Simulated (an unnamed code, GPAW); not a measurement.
## Accuracy in the optics of Ni2TeSe (model structure)

Settings are changed, step by step, from a base run on Ni2TeSe (model structure). The cell was made here by substitution or stacking, whether or not such a phase is known. It was built so: 1 of the 2 Se atoms of the cell replaced by Te in the P6_3/mmc structure of NiSe. The cell is first relaxed with the unnamed code.

Program: GPAW 26.7.0. Level of theory: DFT, RPBE, plane-wave PAW (GPAW data sets), scalar-relativistic, RPA, optical limit. Results are calculated unless marked as measured.

**1. Starting point**

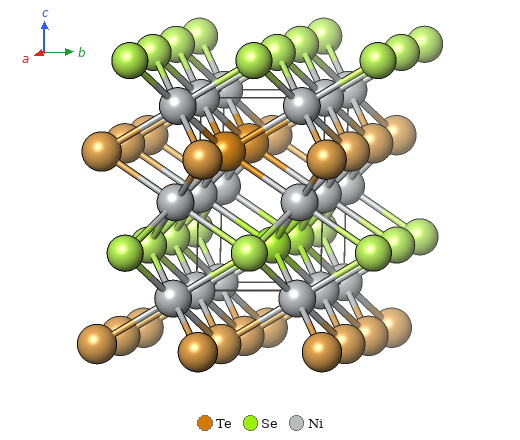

Start, viewed slightly off an axis; tellurium orange, selenium green, nickel light grey. 2×1×1 cells are drawn. Some periodic images of atoms are drawn too.

**2. Relaxation**

Spectra hang on bond lengths, so the cell is first brought to its minimum.

This step: DFT, RPBE, plane-wave PAW, default files, scalar-relativistic, relaxation (unnamed code).

Input file input.yaml:

```yaml
crystal:
  lattice:
    - [3.7828431571, 0.0, 0.0]
    - [-1.8914215785, 3.2760382725, 0.0]
    - [0.0, 0.0, 5.53400828]
  atoms:
    - { symbol: Te, position: [0.6666666667, 0.3333333333, 0.75] }
    - { symbol: Se, position: [0.3333333333, 0.6666666667, 0.25] }
    - { symbol: Ni, position: [0.0, 0.0, 0.5], spin: 1.0 }
    - { symbol: Ni, position: [0.0, 0.0, 0.0], spin: 1.0 }
magnetization:
  spin_polarized: true
kpoints:
  mp_grid: { grid: [7, 7, 4] }
scf:
  occupations: { method: fermi_dirac, width: 0.05 }
hamiltonian:
  xc: rpbe
output:
  forces: true
  stress: true
relax:
  f_tol: 0.02
  max_steps: 50
  cell: {}
```

Command:

```console
$ dft run input.yaml --threads 1 --pin off --max-ram 4096MiB --backend cpu --events-out ev --progress --plain --runs-dir out
```

Numbers of over 12 decimals in the logs are rounded to 6 here.

What it wrote:

```text
Engine: dft, x86_64-unknown-linux-gnu
Pseudopotentials: kind: paw
Pseudopotential: Te, paw, valence charge 16, recommended cutoff 420 eV (normal), Te.paw
Pseudopotential: Se, paw, valence charge 16, recommended cutoff 420 eV (normal), Se.paw
Pseudopotential: Ni, paw, valence charge 18, recommended cutoff 420 eV (normal), Ni.paw
Functional definition: RPBE
[...]
- [3.910266, -2.983987883281797e-11, 0]
    - [-1.955133, 3.386389, 3.5137997473588504e-19]
    - [0, 5.935643993860115e-19, 5.315521]
  atoms:
    - { symbol: Te, position: [0.666667, 0.333333, 0.750000] }
    - { symbol: Se, position: [0.333333, 0.666667, 0.25] }
    - { symbol: Ni, position: [1.1384761489166815e-19, 2.2769522978634633e-19, 0.492715] }
    - { symbol: Ni, position: [-1.1384761489166831e-19, -2.276952297863454e-19, 0.00728457] }
[key lines of the parts left out:]
SCF converged after 11 iterations
Magnetization: -0.0000 μB (34.0000 up, 34.0000 down)
Free energy (F): -24154.021355 eV
Fermi energy:    13.718243 eV
P = ⅓ Tr σ = -0.0211 GPa (-0.211 kbar)
```

The job ended after 74 s (1 thread of Intel Xeon 6975P-C (Granite Rapids), shared host; peak memory 0.46 GiB).

Step by step:

| step | energy less that of the first step (eV) | largest force component (eV/Å) | pressure (GPa) | volume (Å³) |
| --- | --- | --- | --- | --- |
| 1 | 0.0000 | 0.4211 | 3.42 | 68.58 |
| 2 | -0.0941 | 0.1137 | -0.57 | 70.87 |
| 3 | -0.0986 | 0.0129 | 0.04 | 70.34 |
| 4 | -0.0988 | 0.0064 | -0.02 | 70.39 |
| 5* | -0.0990 | 0.0065 | -0.02 | 70.39 |

Relaxation steps marked * repeat the geometry before them on a plane-wave basis chosen anew for their cell, so energy and pressure can jump there.

Forces are held to the 12 operations that the run works with; a distortion that breaks them can't arise in this run.

| conventional cell, symmetrised | before | after | change |
| --- | --- | --- | --- |
| a (Å) | 3.783 | 3.910 | +3.4 % |
| b (Å) | 3.783 | 3.910 | +3.4 % |
| c (Å) | 5.534 | 5.316 | -3.9 % |
| volume (Å³/atom) | 17.15 | 17.60 | +2.6 % |

The atoms that moved most (Å, as changes of fractional coordinates times the final cell):

| atom | dx | dy | dz | length |
| --- | --- | --- | --- | --- |
| Ni3 | 0.000 | 0.000 | -0.039 | 0.039 |
| Ni4 | 0.000 | 0.000 | 0.039 | 0.039 |

The relaxed structure:

```
Te Se Ni
1.0
     3.91027    0.00000    0.00000
    -1.95513    3.38639    0.00000
     0.00000    0.00000    5.31552
Te Se Ni
1 1 2
Direct
  0.66667 0.33333 0.75000
  0.33333 0.66667 0.25000
  0.00000 0.00000 0.49272
  0.00000 0.00000 0.00728
```

The relaxation ends with a largest force component of 0.0065 eV/Å and a pressure of -0.02 GPa. No moment survives the cycle: this start ends non-magnetic.

**3. Ground state**

The self-consistent density comes first; it also tells whether there is a gap, which decides the occupations and the need for a Drude term.

This step: DFT, RPBE, plane-wave PAW (GPAW data sets), scalar-relativistic, ground state (GPAW 26.7.0).

Input file gs.py:

```python
from ase import Atoms
from ase.dft.bandgap import bandgap
from gpaw import GPAW, PW, FermiDirac

atoms = Atoms(['Te', 'Se', 'Ni', 'Ni'],
              cell=[[3.910265638831, 0.000000000000, 0.000000000000],
                    [-1.955132819416, 3.386389378773, 0.000000000000],
                    [0.000000000000, 0.000000000000, 5.315520883100]],
              scaled_positions=[[0.666666666667, 0.333333333333, 0.750000000000],
                                [0.333333333333, 0.666666666667, 0.250000000000],
                                [0.000000000000, 0.000000000000, 0.492715426700],
                                [1.000000000000, 1.000000000000, 0.007284573300]],
              pbc=[True, True, True])
atoms.set_initial_magnetic_moments([0.0, 0.0, 1.0, 1.0])
atoms.calc = GPAW(mode=PW(450), xc='RPBE', kpts={'size': (7, 7, 4), 'gamma': True},
                  occupations=FermiDirac(0.05), maxiter=150, txt='gs.txt')
print('energy (eV)', atoms.get_potential_energy())
print('Fermi level (eV)', atoms.calc.get_fermi_level())
print('valence electrons', atoms.calc.get_number_of_electrons())
print('gap (eV)', bandgap(atoms.calc, output=None)[0])
print('direct gap (eV)', bandgap(atoms.calc, direct=True, output=None)[0])
print('moments', atoms.get_magnetic_moments().round(3).tolist())
atoms.calc.write('gs.gpw')
```

Command:

```console
$ OMP_NUM_THREADS=1 python gs.py
```

What it wrote:

```text
__  _  _
 | _ |_)|_||  |
 |__||  | ||/\| - 26.7.0

Versions:
  Python: 3.12.14
  ASE:    3.29.0
  Numpy:  2.5.5
  Scipy:  1.18.1
  Libxc:  7.0.0

Input parameters:
  mode=PW(ecut=450.000000),
  kpts=MonkhorstPack(size=(7, 7, 4), gamma=True),
  maxiter=150,
  occupations=Occupations(name='fermi-dirac', width=0.05, fixmagmom=False),
  xc=XC(name='RPBE')

Diagonalizing LCAO Hamiltonian
Converting LCAO to pw mode

[...]
|         28 |        16.667 |     0.000 |        16.668 |     0.000 |
|        ... |               |           |               |           |
|         31 |        18.275 |     0.000 |        18.275 |     0.000 |

No gap
No difference between direct/indirect transitions

--- standard output ---
energy (eV) -20.148535
Fermi level (eV) 8.366491
valence electrons 44.0
gap (eV) 0.0
direct gap (eV) 0.0
moments [0.0, -0.0, 0.0, 0.0]
[key lines of the parts left out:]
Converged in 15 steps
Free energy:     -20.161959
dipole moment: (-6.841096, -14.103241, -9.571583)  # |e|*Ang
```

Numbers from this step:

```
energy       : -20.15 eV
Fermi energy : 8.366 eV
electrons    : 44
```

There are states at the Fermi level within the smearing, so the occupations stay smeared and the carriers get a Drude term.

**4. Bands for the response**

At the fixed density, many empty bands are solved on the mesh of the response, since the spectrum sums over them.

This step: DFT, RPBE, plane-wave PAW (GPAW data sets), scalar-relativistic, bands at fixed density (GPAW 26.7.0).

Input file nscf.py:

```python
from ase.dft.bandgap import bandgap
from gpaw import GPAW, FermiDirac

calc = GPAW('gs.gpw').fixed_density(kpts={'size': (10, 10, 6), 'gamma': True}, nbands=63, convergence={'bands': 57},
                                    occupations=FermiDirac(0.05), txt='nscf.txt')
print('gap (eV)', bandgap(calc, output=None)[0])
print('direct gap (eV)', bandgap(calc, direct=True, output=None)[0])
print('top band over the Fermi level (eV)', min(calc.get_eigenvalues(kpt=k)[56] for k in range(len(calc.get_ibz_k_points()))) - calc.get_fermi_level())
calc.write('full.gpw', mode='all')
```

Command:

```console
$ OMP_NUM_THREADS=1 python nscf.py
```

What it wrote:

```text
Diagonalizing LCAO Hamiltonian
Converting LCAO to pw mode
convergence criteria:
- Maximum integral of absolute [eigenst]ate change: 4e-08 eV^2 / valence electron
maximum number of iterations: 150

SCF iterations
|iter     |      energy | eigst |  dens |  magmom |
|iter:   1||             | +3.19 |       |  +0.0003|
|iter:   2||             | +2.25 |       |  +0.0003|
|iter:   3||             | +1.30 |       |  +0.0003|
[...]
|iter:  13||             | -6.54 |       |  +0.0003|
|iter:  14||             | -7.17 |       |  +0.0003|
|iter:  15||             | -7.56c|       |  +0.0003|
SCF steps: 15
  __  _  _
 | _ |_)|_||  |
 |__||  | ||/\| - 26.7.0

Versions:
  Python: 3.12.14
  ASE:    3.29.0
  Numpy:  2.5.5
  Scipy:  1.18.1
  Libxc:  7.0.0

Input parameters:
  mode=PW(ecut=450.000000),
  convergence={'bands': 57},
  gpts=array([20, 20, 27]),
  kpts=MonkhorstPack(size=(10, 10, 6), gamma=True),
  maxiter=150,
  nbands=63,
  occupations=Occupations(name='fermi-dirac', width=0.05, fixmagmom=False),
  parallel={},
  xc=XC(name='RPBE')

--- standard output ---
gap (eV) 0.0
direct gap (eV) 0.0
top band over the Fermi level (eV) 26.955678
```

**5. Dielectric function, RPA**

Transitions between filled and empty bands, summed over the zone, give the optical response, so mesh, band count and broadening shape it.

The induced potential is part of this response.

This step: DFT, RPBE, plane-wave PAW (GPAW data sets), scalar-relativistic, RPA, optical limit (GPAW 26.7.0).

Input file df.py:

```python
from gpaw.response.df import DielectricFunction

df = DielectricFunction('full.gpw', frequencies={'type': 'nonlinear', 'domega0': 0.03, 'omega2': 8},
                        ecut=50,
                        eta=0.1,
                        nbands=57,
                        rate=0.2,
                        txt='df.txt')
for direction in ['x', 'z']:
    df.get_dielectric_function(xc='RPA', direction=direction, filename=f'df_{direction}.csv')
```

Command:

```console
$ OMP_NUM_THREADS=1 python df.py
```

What it wrote:

```text
Using integrator: PointIntegrator
NonLinearFrequencyDescriptor(from 0.000 to 94.979 eV, 536 points)
Nonperiodic BCs:  [False False False]
Using integrator: PointIntegrator
NonLinearFrequencyDescriptor(from 0.000 to 94.979 eV, 536 points)
Nonperiodic BCs:  [False False False]
Using integrator: PointIntegrator

Calculating chi0 body with:
    Ground state adapter containing:
    Number of spins: 2
    Number of kpoints: 600
    Number of irreducible kpoints: 72
    Number of completely occupied states: 18
    Number of partially occupied states: 24

[...]
Integral kind: spectral function wings

Calculating drude chi0 with:
    Number of frequency points:536
    Plasma frequency decay rate: 0.2 eV

    Ground state adapter containing:
    Number of spins: 2
    Number of kpoints: 600
    Number of irreducible kpoints: 72
    Number of completely occupied states: 18
    Number of partially occupied states: 24

Symmetries of q_c:
    Direct symmetries (Uq -> q): 6
    Indirect symmetries (TUq -> q): 6
In total 12 allowed symmetries.

72 groups of equivalent kpoints. 88.0% reduction.

Integral kind: intraband
Plasma frequency:
[[4.07-0.j 0.  -0.j 0.  +0.j]
 [0.  -0.j 4.07-0.j 0.  -0.j]
 [0.  +0.j 0.  -0.j 4.9 +0.j]]
```

The Im ε has structure finer than the step of the table below, so its rows give means over 1 eV, whole bins alone (the curve runs from 0.619 to 19.9 eV). Peaks (eV: height): E ∥ x 2.7: 10.4, 3.8: 9.28, 4.6: 9.37, 7.3: 6.91; E ∥ z 3.6: 12.5, 4.1: 10.3, 7.2: 6.34.

Sum at mesh points, not converged in k. Im ε against photon energy; means over each step:

| photon energy (eV) | E ∥ x | E ∥ z |
| --- | --- | --- |
| 2 | 15.5 | 10.1 |
| 3 | 8.53 | 8.56 |
| 4 | 8.60 | 9.25 |
| 5 | 6.84 | 4.69 |
| 6 | 4.02 | 4.74 |
| 7 | 5.54 | 5.48 |
| 8 | 5.66 | 3.29 |
| 9 | 3.45 | 3.13 |
| 10 | 2.66 | 2.77 |
| 11 | 2.02 | 2.57 |
| 12 | 1.55 | 1.67 |
| 13 | 1.15 | 1.44 |
| 14 | 1.13 | 1.20 |
| 15 | 0.922 | 1.00 |
| 16 | 0.730 | 0.987 |
| 17 | 0.578 | 0.634 |
| 18 | 0.500 | 0.600 |
| 19 | 0.459 | 0.458 |

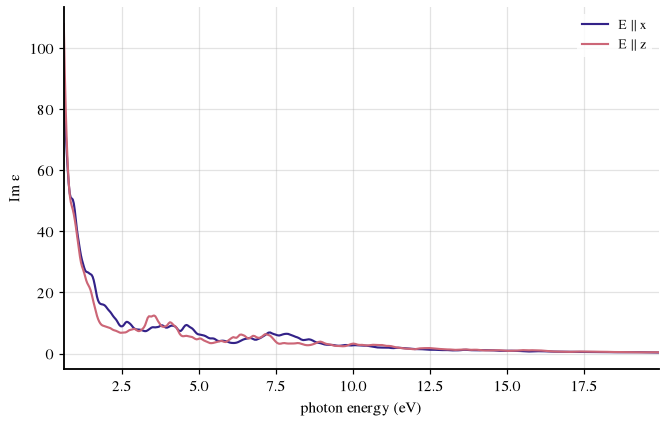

Im ε, plotted against photon energy.

**6. Carrier damping, 0.4 eV**

The Drude term's damping is changed.

Changes to df.py since step 5:

```diff
@@ -6,5 +6,5 @@
                         nbands=57,
-                        rate=0.2,
+                        rate=0.4,
                         txt='df.txt')
-for direction in ['x', 'z']:
+for direction in ['x']:
     df.get_dielectric_function(xc='RPA', direction=direction, filename=f'df_{direction}.csv')
```

Command:

```console
$ OMP_NUM_THREADS=1 python df.py
```

What it wrote:

```text
Using integrator: PointIntegrator
NonLinearFrequencyDescriptor(from 0.000 to 94.979 eV, 536 points)
Nonperiodic BCs:  [False False False]
Using integrator: PointIntegrator
NonLinearFrequencyDescriptor(from 0.000 to 94.979 eV, 536 points)
Nonperiodic BCs:  [False False False]
Using integrator: PointIntegrator

Calculating chi0 body with:
    Ground state adapter containing:
    Number of spins: 2
    Number of kpoints: 600
    Number of irreducible kpoints: 72
    Number of completely occupied states: 18
    Number of partially occupied states: 24

[...]
Integral kind: spectral function wings

Calculating drude chi0 with:
    Number of frequency points:536
    Plasma frequency decay rate: 0.4 eV

    Ground state adapter containing:
    Number of spins: 2
    Number of kpoints: 600
    Number of irreducible kpoints: 72
    Number of completely occupied states: 18
    Number of partially occupied states: 24

Symmetries of q_c:
    Direct symmetries (Uq -> q): 6
    Indirect symmetries (TUq -> q): 6
In total 12 allowed symmetries.

72 groups of equivalent kpoints. 88.0% reduction.

Integral kind: intraband
Plasma frequency:
[[4.07-0.j 0.  -0.j 0.  +0.j]
 [0.  -0.j 4.07-0.j 0.  -0.j]
 [0.  +0.j 0.  -0.j 4.9 +0.j]]
```

The runs together. Im ε against photon energy; read off at these points:

| photon energy (eV) | base run | carrier damping, 0.4 eV |
| --- | --- | --- |
| 1.0 | 44.8 | - |
| 2.0 | 15.2 | 15.9 |
| 2.7 | 10.3 | 10.6 |
| 3.0 | 7.90 | 8.13 |
| 3.8 | 9.26 | 9.37 |
| 4.0 | 8.61 | 8.71 |
| 4.6 | 9.34 | 9.41 |
| 5.0 | 6.28 | 6.33 |
| 6.0 | 3.64 | 3.67 |
| 7.0 | 5.09 | 5.11 |
| 7.3 | 6.89 | 6.90 |
| 8.0 | 6.10 | 6.11 |
| 9.0 | 3.25 | 3.26 |
| 10.0 | 2.70 | 2.71 |
| 11.0 | 1.95 | 1.96 |
| 12.0 | 1.50 | 1.50 |
| 13.0 | 1.16 | 1.16 |
| 14.0 | 1.08 | 1.08 |
| 15.0 | 0.902 | 0.904 |
| 16.0 | 0.770 | 0.771 |
| 17.0 | 0.561 | 0.562 |
| 18.0 | 0.499 | 0.500 |
| 19.0 | 0.479 | 0.480 |

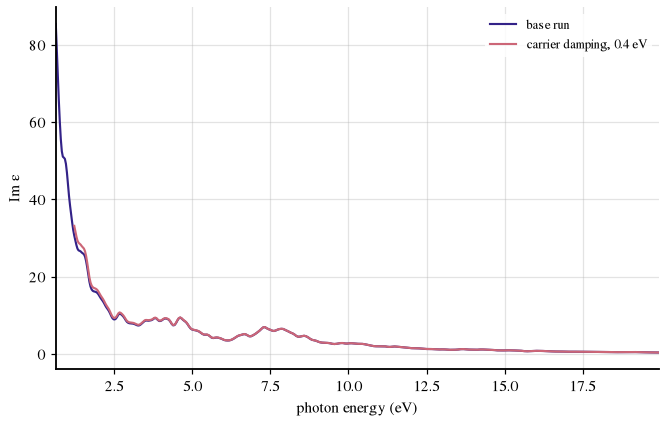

Im ε, plotted against photon energy.

**7. Fewer bands**

Transitions reach only as high as the empty bands summed, and the bands left out also lower the static response.

Changes to df.py since step 6:

```diff
@@ -5,4 +5,4 @@
                         eta=0.1,
-                        nbands=57,
-                        rate=0.4,
+                        nbands=33,
+                        rate=0.2,
                         txt='df.txt')
```

Command:

```console
$ OMP_NUM_THREADS=1 python df.py
```

What it wrote:

```text
Using integrator: PointIntegrator
NonLinearFrequencyDescriptor(from 0.000 to 77.231 eV, 516 points)
Nonperiodic BCs:  [False False False]
Using integrator: PointIntegrator
NonLinearFrequencyDescriptor(from 0.000 to 77.231 eV, 516 points)
Nonperiodic BCs:  [False False False]
Using integrator: PointIntegrator

Calculating chi0 body with:
    Ground state adapter containing:
    Number of spins: 2
    Number of kpoints: 600
    Number of irreducible kpoints: 72
    Number of completely occupied states: 18
    Number of partially occupied states: 24

[...]
Integral kind: spectral function wings

Calculating drude chi0 with:
    Number of frequency points:516
    Plasma frequency decay rate: 0.2 eV

    Ground state adapter containing:
    Number of spins: 2
    Number of kpoints: 600
    Number of irreducible kpoints: 72
    Number of completely occupied states: 18
    Number of partially occupied states: 24

Symmetries of q_c:
    Direct symmetries (Uq -> q): 6
    Indirect symmetries (TUq -> q): 6
In total 12 allowed symmetries.

72 groups of equivalent kpoints. 88.0% reduction.

Integral kind: intraband
Plasma frequency:
[[4.07-0.j 0.  -0.j 0.  +0.j]
 [0.  -0.j 4.07-0.j 0.  -0.j]
 [0.  +0.j 0.  -0.j 4.9 +0.j]]
```

The runs together. Table of Im ε by photon energy; read off at these points:

| photon energy (eV) | base run | fewer bands |
| --- | --- | --- |
| 1.0 | 44.8 | 44.8 |
| 2.0 | 15.2 | 15.2 |
| 2.7 | 10.3 | 10.3 |
| 3.0 | 7.90 | 7.93 |
| 3.8 | 9.26 | 9.20 |
| 4.0 | 8.61 | 8.56 |
| 4.6 | 9.34 | 9.29 |
| 5.0 | 6.28 | 6.26 |
| 6.0 | 3.64 | 3.65 |
| 7.0 | 5.09 | 5.04 |
| 7.3 | 6.89 | 6.81 |
| 8.0 | 6.10 | 6.12 |
| 9.0 | 3.25 | 3.29 |
| 10.0 | 2.70 | 2.69 |
| 11.0 | 1.95 | - |
| 12.0 | 1.50 | - |
| 13.0 | 1.16 | - |
| 14.0 | 1.08 | - |
| 15.0 | 0.902 | - |
| 16.0 | 0.770 | - |
| 17.0 | 0.561 | - |
| 18.0 | 0.499 | - |
| 19.0 | 0.479 | - |

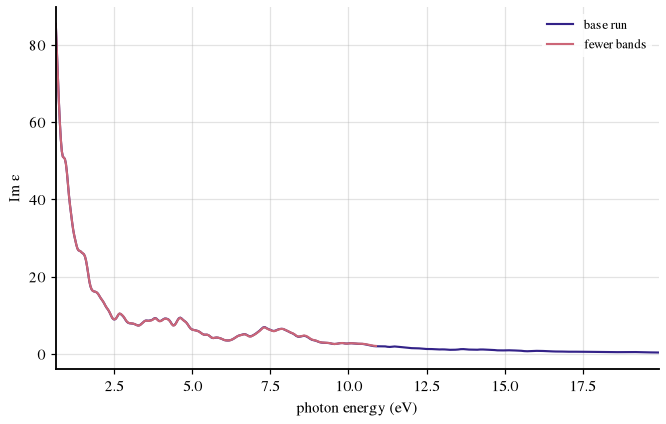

Im ε against photon energy.

The most distinct maxima of the Im ε (base run) lie at 2.66, 3.81, 4.61 and 7.32 eV, the highest at 2.66 eV. 

**8. Local-field cutoff, 100 eV**

Local fields come from the short-wavelength part of the response; the cutoff sets how many plane waves describe it.

Input file df.py:

```python
from gpaw.response.df import DielectricFunction

df = DielectricFunction('full.gpw', frequencies={'type': 'nonlinear', 'domega0': 0.03, 'omega2': 8},
                        ecut=100,
                        eta=0.1,
                        nbands=57,
                        rate=0.2,
                        txt='df.txt')
for direction in ['z']:
    df.get_dielectric_function(xc='RPA', direction=direction, filename=f'df_{direction}.csv')
```

Command:

```console
$ OMP_NUM_THREADS=1 python df.py
```

What it wrote:

```text
Using integrator: PointIntegrator
NonLinearFrequencyDescriptor(from 0.000 to 94.979 eV, 536 points)
Nonperiodic BCs:  [False False False]
Using integrator: PointIntegrator
NonLinearFrequencyDescriptor(from 0.000 to 94.979 eV, 536 points)
Nonperiodic BCs:  [False False False]
Using integrator: PointIntegrator

Calculating chi0 body with:
    Ground state adapter containing:
    Number of spins: 2
    Number of kpoints: 600
    Number of irreducible kpoints: 72
    Number of completely occupied states: 18
    Number of partially occupied states: 24

[...]
Integral kind: spectral function wings

Calculating drude chi0 with:
    Number of frequency points:536
    Plasma frequency decay rate: 0.2 eV

    Ground state adapter containing:
    Number of spins: 2
    Number of kpoints: 600
    Number of irreducible kpoints: 72
    Number of completely occupied states: 18
    Number of partially occupied states: 24

Symmetries of q_c:
    Direct symmetries (Uq -> q): 6
    Indirect symmetries (TUq -> q): 6
In total 12 allowed symmetries.

72 groups of equivalent kpoints. 88.0% reduction.

Integral kind: intraband
Plasma frequency:
[[4.07-0.j 0.  -0.j 0.  +0.j]
 [0.  -0.j 4.07-0.j 0.  -0.j]
 [0.  +0.j 0.  -0.j 4.9 +0.j]]
```

The Im ε has structure finer than the step of the table below, so its rows give means over 1 eV, whole bins alone (the curve runs from 0.619 to 19.9 eV). Peaks (eV: height): base run 3.6: 12.5, 4.1: 10.3, 7.2: 6.34; local-field cutoff, 100 eV 3.6: 12.4, 4.1: 10.3, 7.2: 6.29.

The runs together. Table of Im ε by photon energy; means over each step:

| photon energy (eV) | base run | local-field cutoff, 100 eV |
| --- | --- | --- |
| 2 | 10.1 | 10.1 |
| 3 | 8.56 | 8.52 |
| 4 | 9.25 | 9.23 |
| 5 | 4.69 | 4.70 |
| 6 | 4.74 | 4.72 |
| 7 | 5.48 | 5.45 |
| 8 | 3.29 | 3.28 |
| 9 | 3.13 | 3.11 |
| 10 | 2.77 | 2.75 |
| 11 | 2.57 | 2.58 |
| 12 | 1.67 | 1.69 |
| 13 | 1.44 | 1.45 |
| 14 | 1.20 | 1.21 |
| 15 | 1.00 | 1.00 |
| 16 | 0.987 | 0.985 |
| 17 | 0.634 | 0.635 |
| 18 | 0.600 | 0.601 |
| 19 | 0.458 | 0.460 |

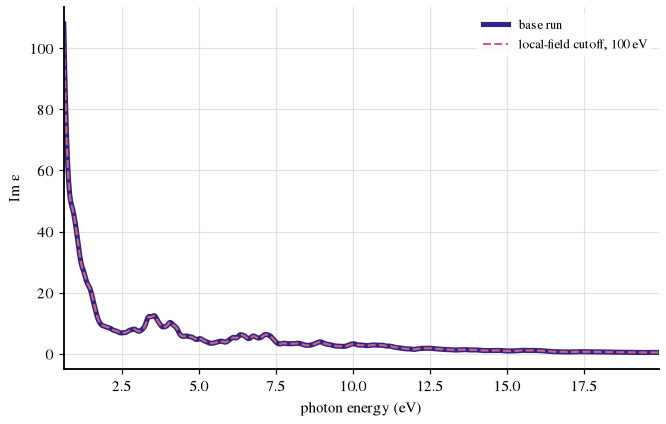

Im ε, plotted against photon energy.

**9. Results**

The carriers' damping of 0.2 eV is typed, not computed; it shapes the response at the lowest energies. Spin-orbit coupling is left out although heavy atoms are present. The magnetic state comes from one start and need not be the lowest. In this version of GPAW the matrix elements of the optical limit are incomplete, which can lower ε − 1 by up to a tenth where first-row anions or d states rule, and shift it by more in d metals. GPAW's carrier term has the form −ωp²/(ω + i·rate)², which damps like twice the rate and fails at low energy, so the curves leave the lowest energies out. In the base run the sum runs over mesh points 0.20 Å⁻¹ apart with no interpolation, so peaks are partly noise of the mesh, and the Drude plasma energy, a sum over the Fermi surface, isn't converged. Besides steps told in other documents, this task had 1 step that the program refused or didn't finish; those not told in a step above aren't shown.

[Machine, clock and banner lines and Python warnings are left out of the logs.]

[Logs are printed without paths, hosts, clocks, repeated set-up lines and the standing remarks that a program may print on its own settings, such as how far it seeks lower states.]

[Hosts, paths, dates, database ids (printed as entryN), source tags and the programs' standing remarks are cut or masked in the printed files.]
